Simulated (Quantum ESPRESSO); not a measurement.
# Atoms in CaO

Lime (CaO) (space group Fm3̄m, No. 225), with a = 4.827 Å. Cell and atoms were relaxed with PBE in Quantum ESPRESSO.

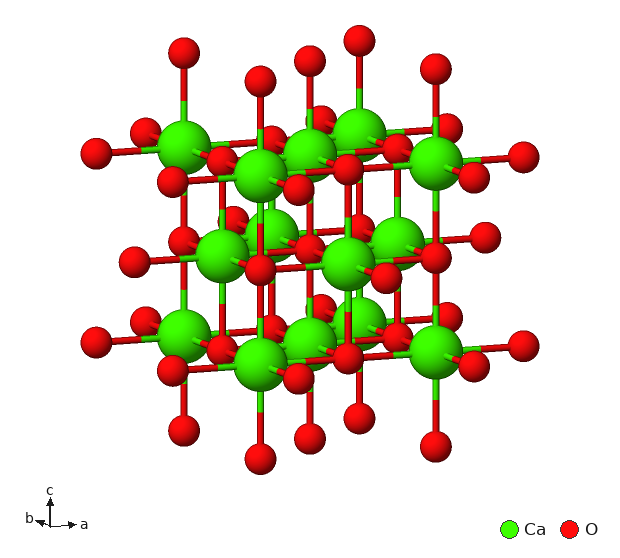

Atoms beyond the cell are drawn where they complete the neighbours of those inside.

## Exercises

1. How many O atoms surround each Ca, and how are they arranged?
2. And seen from O: to which atoms is it bound?
3. Which formula do these two numbers give?

## Answers

1. Six O, at the corners of a regular octahedron, 2.41 Å away.
2. To six Ca.
3. Each Ca has 6 bonds to O and each O has 6 to Ca, so there is 6/6 = 1 O for each Ca: CaO.

The run (Quantum ESPRESSO's pw.x, cell relaxation, PBE, CaO, 2 atoms, k-mesh 6×6×6, cutoff 884.4 eV) took 16 s on 4 MPI ranks of Arm Neoverse V1, shared host.

[This study's Quantum ESPRESSO runs used version 7.5.]
